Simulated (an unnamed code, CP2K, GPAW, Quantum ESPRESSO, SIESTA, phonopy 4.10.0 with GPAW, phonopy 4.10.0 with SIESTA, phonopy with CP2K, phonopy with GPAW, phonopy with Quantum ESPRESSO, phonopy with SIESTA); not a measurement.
# HfO2 (Fm-3m): zone-centre modes from displaced atoms, part 2 of 3

Is this structure of HfO2 (Fm-3m) stable at the zone centre, and do the programs agree?

Quantum ESPRESSO 7.5; DFT LDA, scalar-relativistic, plane waves, PseudoDojo norm-conserving pseudopotentials (first level; the others are named where they enter).

So far, highest optical zone-centre mode (no LO-TO term) (cm⁻¹): step 5 (force constants by phonopy, Quantum ESPRESSO LDA (own cell)) 611.

## Step 7: Force constants by phonopy, GPAW LDA szp(dzp)

Level of this step: DFT LDA, scalar-relativistic, numerical atomic orbitals (szp(dzp)), GPAW PAW setups (phonopy 4.10.0 with GPAW).

phonons.py

```python
import numpy as np
import phonopy

ph = phonopy.load('phonopy_disp.yaml', produce_fc=False, is_nac=False)
f = np.load('forces.npy')
ph.forces = f - f.mean(axis=1, keepdims=True)
ph.produce_force_constants()
ph.symmetrize_force_constants()
ph.run_qpoints([[0, 0, 0]])
print('THz', np.round(ph.qpoints.frequencies[0], 3))
ph.set_irreps([0, 0, 0], degeneracy_tolerance=0.05)
ph.show_irreps()
```

The run is started by

```console
$ python phonons.py
```

Output:

```text
THz [-0.     0.     0.     9.474  9.474  9.474 20.13  20.13  20.13 ]

-------------------------------
  Irreducible representations
-------------------------------
q-point: [0. 0. 0.]
Point group: m-3m
Point group at q-point: m-3m

Original rotation matrices:

     1         2         3         4         5         6
 --------  --------  --------  --------  --------  --------
  1  0  0  -1  0  0   1  1  1  -1 -1 -1   0  1  0   0 -1  0
  0  1  0   0 -1  0   0  0 -1   0  0  1   1  0  0  -1  0  0
  0  0  1   0  0 -1  -1  0  0   1  0  0  -1 -1 -1   1  1  1

     7         8         9        10        11        12
 --------  --------  --------  --------  --------  --------
  0  0 -1   0  0  1  -1 -1 -1   1  1  1   0 -1  0   0  1  0
  1  1  1  -1 -1 -1   0  0  1   0  0 -1  -1  0  0   1  0  0
  0 -1  0   0  1  0   0  1  0   0 -1  0   0  0 -1   0  0  1

    13        14        15        16        17        18
 --------  --------  --------  --------  --------  --------
  0  0  1   0  0 -1  -1  0  0   1  0  0   0  0  1   0  0 -1
 -1 -1 -1   1  1  1   0 -1  0   0  1  0   1  0  0  -1  0  0
  1  0  0  -1  0  0   1  1  1  -1 -1 -1   0  1  0   0 -1  0

    19        20        21        22        23        24
 --------  --------  --------  --------  --------  --------
 -1  0  0   1  0  0  -1 -1 -1   1  1  1   0 -1  0   0  1  0
  1  1  1  -1 -1 -1   0  1  0   0 -1  0   0  0 -1   0  0  1
  0  0 -1   0  0  1   1  0  0  -1  0  0   1  1  1  -1 -1 -1

    25        26        27        28        29        30
 --------  --------  --------  --------  --------  --------
  0  1  0   0 -1  0   0  0 -1   0  0  1   1  0  0  -1  0  0
 -1 -1 -1   1  1  1   0 -1  0   0  1  0   0  0  1   0  0 -1
  0  0  1   0  0 -1  -1  0  0   1  0  0  -1 -1 -1   1  1  1

    31        32        33        34        35        36
 --------  --------  --------  --------  --------  --------
  1  1  1  -1 -1 -1   0  1  0   0 -1  0   0  0 -1   0  0  1
[...]
37        38        39        40        41        42
 --------  --------  --------  --------  --------  --------
[...]
43        44        45        46        47        48
 --------  --------  --------  --------  --------  --------
[...]
Transformation matrix:

 0.000  0.500  0.500
 0.500  0.000  0.500
 0.500  0.500  0.000

Rotation matrices after transformation matrix:

     E         i        C4        S4       C4^2       sgh
 --------  --------  --------  --------  --------  --------
[...]
C4        S4       C4^2       sgh       C2        sgd
 --------  --------  --------  --------  --------  --------
[...]
C4^2       sgh       C2        sgd       C3        S6
 --------  --------  --------  --------  --------  --------
[...]
C2        sgd       C3        S6        C4        S4
 --------  --------  --------  --------  --------  --------
[...]
C3        S6        C2        sgd       C3        S6
 --------  --------  --------  --------  --------  --------
[...]
C4        S4        C3        S6        C4        S4
 --------  --------  --------  --------  --------  --------
[...]
0  1  0   0 -1  0   0  0  1   0  0 -1   0  0  1   0  0 -1
  1  0  0  -1  0  0   1  0  0  -1  0  0   0 -1  0   0  1  0

    C3        S6        C2        sgd       C3        S6
 --------  --------  --------  --------  --------  --------
  0 -1  0   0  1  0  -1  0  0   1  0  0   0 -1  0   0  1  0
  0  0  1   0  0 -1   0  0  1   0  0 -1   0  0 -1   0  0  1
 -1  0  0   1  0  0   0  1  0   0 -1  0   1  0  0  -1  0  0

    C2        sgd       C3        S6        C4        S4
 --------  --------  --------  --------  --------  --------
 -1  0  0   1  0  0   0  1  0   0 -1  0   1  0  0  -1  0  0
  0  0 -1   0  0  1   0  0 -1   0  0  1   0  0 -1   0  0  1
  0 -1  0   0  1  0  -1  0  0   1  0  0   0  1  0   0 -1  0

Character table:

  1 (  -0.000): T1u
    ( 3,   0.0) ( 3, 180.0) ( 1,   0.0) ( 1, 180.0) ( 1, 180.0) ( 1,   0.0)
    ( 1,   0.0) ( 1, 180.0) ( 1, 180.0) ( 1,   0.0) ( 1, 180.0) ( 1,   0.0)
    ( 1, 180.0) ( 1,   0.0) ( 1, 180.0) ( 1,   0.0) ( 0,   0.0) ( 0,   0.0)
    ( 1, 180.0) ( 1,   0.0) ( 0,   0.0) ( 0,   0.0) ( 1,   0.0) ( 1, 180.0)
    ( 0,   0.0) ( 0,   0.0) ( 1, 180.0) ( 1,   0.0) ( 0,   0.0) ( 0,   0.0)
    ( 1,   0.0) ( 1, 180.0) ( 0,   0.0) ( 0,   0.0) ( 1,   0.0) ( 1, 180.0)
    ( 0,   0.0) ( 0,   0.0) ( 1, 180.0) ( 1,   0.0) ( 0,   0.0) ( 0,   0.0)
    ( 1, 180.0) ( 1,   0.0) ( 0,   0.0) ( 0,   0.0) ( 1,   0.0) ( 1, 180.0)

  4 (   9.474): T1u
    ( 3,   0.0) ( 3, 180.0) ( 1,   0.0) ( 1, 180.0) ( 1, 180.0) ( 1,   0.0)
    ( 1,   0.0) ( 1, 180.0) ( 1, 180.0) ( 1,   0.0) ( 1, 180.0) ( 1,   0.0)
    ( 1, 180.0) ( 1,   0.0) ( 1, 180.0) ( 1,   0.0) ( 0,   0.0) ( 0,   0.0)
    ( 1, 180.0) ( 1,   0.0) ( 0,   0.0) ( 0,   0.0) ( 1,   0.0) ( 1, 180.0)
    ( 0,   0.0) ( 0,   0.0) ( 1, 180.0) ( 1,   0.0) ( 0,   0.0) ( 0,   0.0)
    ( 1,   0.0) ( 1, 180.0) ( 0,   0.0) ( 0,   0.0) ( 1,   0.0) ( 1, 180.0)
    ( 0,   0.0) ( 0,   0.0) ( 1, 180.0) ( 1,   0.0) ( 0,   0.0) ( 0,   0.0)
    ( 1, 180.0) ( 1,   0.0) ( 0,   0.0) ( 0,   0.0) ( 1,   0.0) ( 1, 180.0)

  7 (  20.130): T2g
    ( 3,   0.0) ( 3,   0.0) ( 1, 180.0) ( 1, 180.0) ( 1, 180.0) ( 1, 180.0)
    ( 1, 180.0) ( 1, 180.0) ( 1, 180.0) ( 1, 180.0) ( 1,   0.0) ( 1,   0.0)
    ( 1, 180.0) ( 1, 180.0) ( 1,   0.0) ( 1,   0.0) ( 0,   0.0) ( 0,   0.0)
    ( 1,   0.0) ( 1,   0.0) ( 0,   0.0) ( 0,   0.0) ( 1, 180.0) ( 1, 180.0)
    ( 0,   0.0) ( 0,   0.0) ( 1,   0.0) ( 1,   0.0) ( 0,   0.0) ( 0,   0.0)
    ( 1, 180.0) ( 1, 180.0) ( 0,   0.0) ( 0,   0.0) ( 1, 180.0) ( 1, 180.0)
    ( 0,   0.0) ( 0,   0.0) ( 1,   0.0) ( 1,   0.0) ( 0,   0.0) ( 0,   0.0)
    ( 1,   0.0) ( 1,   0.0) ( 0,   0.0) ( 0,   0.0) ( 1, 180.0) ( 1, 180.0)
```

Numbers from this step:

```yaml
highest_optical_zone_centre_mode_no_lo_to_term: 671.5 cm⁻¹
lowest_optical_zone_centre_mode: 316.0 cm⁻¹
```

No LO-TO term; unit eigenvectors of the mass-weighted matrix. The modes at Γ (shares of kinetic energy by element, %):

```csv
mode,frequency (cm⁻¹),symmetry,Hf %,O %
1,0.0,T1u,85,15
2,0.0,T1u,85,15
3,0.0,T1u,85,15
4,316.0,T1u,15,85
5,316.0,T1u,15,85
6,316.0,T1u,15,85
7,671.5,T2g,0,100
8,671.5,T2g,0,100
9,671.5,T2g,0,100
```

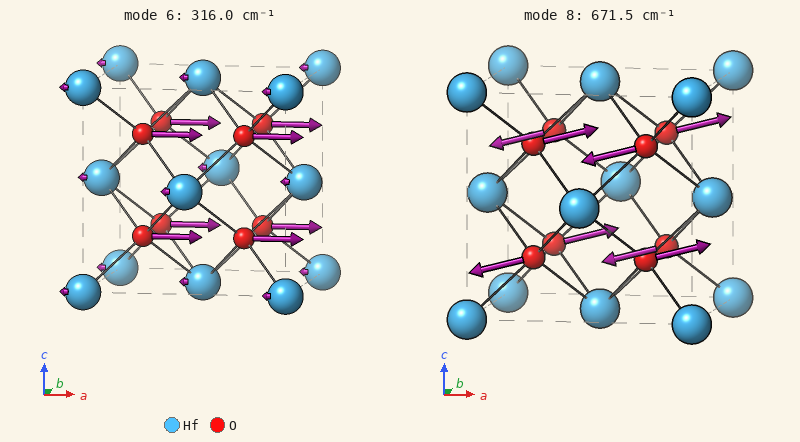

Displacement patterns of modes 6 and 8 at Γ; arrows are exaggerated. Some periodic images of atoms are drawn too.

The highest optical mode goes from 611 cm⁻¹ in the first level to 671 cm⁻¹ in the same cell.

## Step 8: The two compared: Quantum ESPRESSO LDA PseudoDojo 72 (own cell) and GPAW LDA szp(dzp)

Both runs label their modes, so like is set beside like.

Worked out from the results:

* root-mean-square difference: 58.43 cm⁻¹
* largest difference: 60.07 cm⁻¹

Optical modes, paired by symmetry label. Frequencies side by side, by row:

```csv
q (reciprocal lattice),mode,Quantum ESPRESSO LDA PseudoDojo 72 (own cell) (cm⁻¹),GPAW LDA szp(dzp) (cm⁻¹)
0 0 0,4,259.3,316
0 0 0,5,259.3,316
0 0 0,6,259.3,316
0 0 0,7,611.4,671.5
0 0 0,8,611.4,671.5
0 0 0,9,611.4,671.5
```

The largest difference on the solved modes is 60.1 cm⁻¹, 9.8 % of the first level's highest frequency, on a mode that goes from 611 to 671 cm⁻¹. With one functional a miss of this size is no scatter between programs: it points to the grid, as the forces didn't sum to zero, and perhaps the basis, of the second run.

## Step 9: Forces on displaced atoms, SIESTA LDA SZP

Strictly confined atomic orbitals (SZP) keep the basis small; forces then carry an error of the basis and a ripple from the real-space grid.

This step: DFT LDA, numerical atomic orbitals (SZP), PseudoDojo norm-conserving pseudopotentials converted to PSML (SIESTA 5.4.2).

forces.py

```python
import os
import numpy as np
from ase.io import read, write
from ase.units import Rydberg
from ase.calculators.siesta import Siesta
from ase.calculators.siesta.parameters import Species
from glob import glob

def calculator(label):
    return Siesta(label='siesta', directory=label, command='mpirun -n 4 siesta < PREFIX.fdf > PREFIX.out', xc='PW92', basis_set='SZP',
                  energy_shift=0.005 * Rydberg, mesh_cutoff=800 * Rydberg, spin='non-polarized', pseudo_path=os.path.abspath('pseudo'), symlink_pseudos=True,
                  species=[Species(symbol=e, basis_set='SZP', pseudopotential=e + '.psml') for e in ['Hf', 'O']],
                  fdf_arguments={'kgrid.MonkhorstPack': ['8 0 0 0.0', '0 8 0 0.0', '0 0 8 0.0'], 'SCF.DM.Tolerance': 1e-6, 'MaxSCFIterations': 200, 'SCF.MustConverge': True,
                                 'ElectronicTemperature': '0.01 eV', 'SCF.Mixer.Weight': 0.2, 'SCF.Mixer.History': 8, 'Diag.ParallelOverK': True,
                                 'Grid.CellSampling': ['0.5 0.5 0.0', '0.5 0.0 0.5', '0.0 0.5 0.5']})

forces = []
for name in sorted(glob('POSCAR-*')):
    atoms = read(name, format='vasp')
    atoms.calc = calculator(name.replace('POSCAR', 'disp'))
    forces.append(atoms.get_forces())
    print(name, 'energy', round(atoms.get_potential_energy(), 6), 'eV  largest force', round(float(abs(forces[-1]).max()), 5), 'eV/A', flush=True)
np.save('forces.npy', np.array(forces))
```

POSCAR

```
Hf O 
 1.0000000000000000
     0.0000000000000000    2.4808379000000005    2.4808379000000005
     2.4808379000000000    0.0000000000000000    2.4808379000000005
     2.4808379000000000    2.4808379000000005    0.0000000000000000
 Hf  O  
   1   2
Direct
  0.0000000000000000  0.0000000000000000  0.0000000000000000
  0.2500000000000000  0.2500000000000000  0.2500000000000000
  0.7500000000000000  0.7500000000000000  0.7500000000000000
```

displace.py

```python
import phonopy
from phonopy.interface.calculator import read_crystal_structure, write_supercells_with_displacements

cell, info = read_crystal_structure('POSCAR', interface_mode='vasp')
ph = phonopy.Phonopy(cell, supercell_matrix=[1, 1, 1], primitive_matrix='P')
ph.generate_displacements(distance=0.02)
write_supercells_with_displacements('vasp', ph.supercell, ph.supercells_with_displacements)
ph.save('phonopy_disp.yaml')
print(len(ph.supercells_with_displacements), 'displaced supercells of', len(ph.supercell), 'atoms')
```

The run is started by

```console
$ python displace.py
$ python forces.py
```

Output:

```text
POSCAR-001 energy -2438.884994 eV  largest force 0.09495 eV/A
POSCAR-002 energy -2438.883666 eV  largest force 0.19022 eV/A
```

Worked out from the results:

```
net force left over, by displaced cell : 0.00492, 0.00218 eV/Å
```

The largest force components lie between 0.095 and 0.19 eV/Å.

## Step 10: Force constants by phonopy, SIESTA LDA SZP

phonons.py is that of step 7.

The run is started by

```console
$ python phonons.py
```

Output:

```text
THz [-0.     0.     0.     7.89   7.89   7.89  18.874 18.874 18.874]

-------------------------------
  Irreducible representations
-------------------------------
q-point: [0. 0. 0.]
Point group: m-3m
Point group at q-point: m-3m

Original rotation matrices:

     1         2         3         4         5         6
 --------  --------  --------  --------  --------  --------
  1  0  0  -1  0  0   1  1  1  -1 -1 -1   0  1  0   0 -1  0
  0  1  0   0 -1  0   0  0 -1   0  0  1   1  0  0  -1  0  0
  0  0  1   0  0 -1  -1  0  0   1  0  0  -1 -1 -1   1  1  1

     7         8         9        10        11        12
 --------  --------  --------  --------  --------  --------
[...]
13        14        15        16        17        18
 --------  --------  --------  --------  --------  --------
[...]
37        38        39        40        41        42
[...]
43        44        45        46        47        48
[...]
Transformation matrix:

 0.000  0.500  0.500
 0.500  0.000  0.500
 0.500  0.500  0.000

[...]
C4        S4       C4^2       sgh       C2        sgd
[...]
C4^2       sgh       C2        sgd       C3        S6
[...]
C2        sgd       C3        S6        C4        S4
[...]
C3        S6        C2        sgd       C3        S6
[...]
C4        S4        C3        S6        C4        S4
[...]
C3        S6        C2        sgd       C3        S6
 --------  --------  --------  --------  --------  --------
[...]
C2        sgd       C3        S6        C4        S4
 --------  --------  --------  --------  --------  --------
[...]
0  0 -1   0  0  1   0  0 -1   0  0  1   0  0 -1   0  0  1
  0 -1  0   0  1  0  -1  0  0   1  0  0   0  1  0   0 -1  0

Character table:

  1 (  -0.000): T1u
    ( 3,   0.0) ( 3, 180.0) ( 1,   0.0) ( 1, 180.0) ( 1, 180.0) ( 1,   0.0)
    ( 1,   0.0) ( 1, 180.0) ( 1, 180.0) ( 1,   0.0) ( 1, 180.0) ( 1,   0.0)
    ( 1, 180.0) ( 1,   0.0) ( 1, 180.0) ( 1,   0.0) ( 0,   0.0) ( 0,   0.0)
[...]
4 (   7.890): T1u
[...]
7 (  18.874): T2g
[...]
( 0,   0.0) ( 0,   0.0) ( 1,   0.0) ( 1,   0.0) ( 0,   0.0) ( 0,   0.0)
    ( 1,   0.0) ( 1,   0.0) ( 0,   0.0) ( 0,   0.0) ( 1, 180.0) ( 1, 180.0)
```

Numbers from this step:

```
highest optical zone-centre mode (no LO-TO term) : 629.6 cm⁻¹
lowest optical zone-centre mode                  : 263.2 cm⁻¹
```

No LO-TO term; unit eigenvectors of the mass-weighted matrix. The modes at Γ (shares of kinetic energy by element, %):

```
mode  frequency (cm⁻¹)  symmetry  Hf %  O %
   1               0.0       T1u    85   15
   2               0.0       T1u    85   15
   3               0.0       T1u    85   15
   4             263.2       T1u    15   85
   5             263.2       T1u    15   85
   6             263.2       T1u    15   85
   7             629.6       T2g     0  100
   8             629.6       T2g     0  100
   9             629.6       T2g     0  100
```

The highest optical mode goes from 611 cm⁻¹ in the first level to 630 cm⁻¹ in the same cell.

## Step 11: The two compared: Quantum ESPRESSO LDA PseudoDojo 72 (own cell) and SIESTA LDA SZP

Worked out from the results:

```
root-mean-square difference : 13.15 cm⁻¹
largest difference          : 18.18 cm⁻¹
```

Optical modes, paired by symmetry label. Frequencies side by side, by row:

```
q (reciprocal lattice)  mode  Quantum ESPRESSO LDA PseudoDojo 72 (own cell) (cm⁻¹)  SIESTA LDA SZP (cm⁻¹)
                 0 0 0     4                                                 259.3                  263.2
                 0 0 0     5                                                 259.3                  263.2
                 0 0 0     6                                                 259.3                  263.2
                 0 0 0     7                                                 611.4                  629.6
                 0 0 0     8                                                 611.4                  629.6
                 0 0 0     9                                                 611.4                  629.6
```

The largest difference on the solved modes is 18.2 cm⁻¹, 3.0 % of the first level's highest frequency, on a mode that goes from 611 to 630 cm⁻¹.

## Step 12: Displaced cells, CP2K GFN1-xTB

Extended tight binding keeps a minimal basis and fitted matrix elements, to save cost against DFT; its parameters were fitted to molecules.

This step: GFN1-xTB tight binding, periodic (CP2K 2026.2).

forces.py

```python
import os
import numpy as np
from ase.io import read, write
from ase.calculators.cp2k import CP2K
from glob import glob

INP = '''&FORCE_EVAL
 &DFT
  &QS
   METHOD xTB
   EPS_DEFAULT 1E-12
   &XTB
    GFN_TYPE 1
    DO_EWALD T
    CHECK_ATOMIC_CHARGES F
   &END
  &END
  &POISSON
   &EWALD
    EWALD_TYPE SPME
    ALPHA 1.0
    GMAX 75
   &END
  &END
  &KPOINTS
   SCHEME MONKHORST-PACK 8 8 8
   GAMMA_CENTERED T
  &END
  &SCF
   EPS_SCF 1E-6
   SCF_GUESS ATOMIC
   ADDED_MOS 8
   &DIAGONALIZATION
   &END
   &MIXING
    METHOD BROYDEN_MIXING
    ALPHA 0.2
    NBUFFER 10
   &END
   &SMEAR
    METHOD FERMI_DIRAC
    ELECTRONIC_TEMPERATURE 300
   &END
  &END
 &END
&END'''

def calculator(label):
    return CP2K(command='mpirun -n 4 cp2k.psmp -s', label=label, xc=None, basis_set=None, basis_set_file=None, potential_file=None,
                pseudo_potential=None, cutoff=None, max_scf=200, poisson_solver=None, stress_tensor=False, print_level='MEDIUM', inp=INP)

forces = []
for name in sorted(glob('POSCAR-*')):
    atoms = read(name, format='vasp')
    atoms.calc = calculator(name.replace('POSCAR', 'disp'))
    forces.append(atoms.get_forces())
    print(name, 'energy', round(atoms.get_potential_energy(), 6), 'eV  largest force', round(float(abs(forces[-1]).max()), 5), 'eV/A', flush=True)
    atoms.calc.close()
np.save('forces.npy', np.array(forces))
```

POSCAR is that of step 9.

displace.py: that of step 9 with these lines changed.

```diff
@@ -5,3 +5,3 @@
 ph = phonopy.Phonopy(cell, supercell_matrix=[1, 1, 1], primitive_matrix='P')
-ph.generate_displacements(distance=0.02)
+ph.generate_displacements(distance=0.03)
 write_supercells_with_displacements('vasp', ph.supercell, ph.supercells_with_displacements)
```

The run is started by

```console
$ python displace.py
$ python forces.py
```

Output:

```text
POSCAR-001 energy -297.877911 eV  largest force 0.05 eV/A
POSCAR-002 energy -297.87504 eV  largest force 0.19959 eV/A
```

Worked out from the results:

| Quantity | Value |
| --- | --- |
| net force left over, by displaced cell | 0, 0 eV/Å |

The largest force components lie between 0.05 and 0.20 eV/Å.

[end of part 2 of 3]

[Host names and launcher messages were left out of these logs when they were recorded.]

[Logs are printed without paths, hosts, clocks, repeated set-up lines and the standing remarks that a program may print on its own settings, such as how far it seeks lower states.]

[Hosts, paths, dates, database ids (printed as entryN), source tags and the programs' standing remarks are cut or masked in the printed files.]
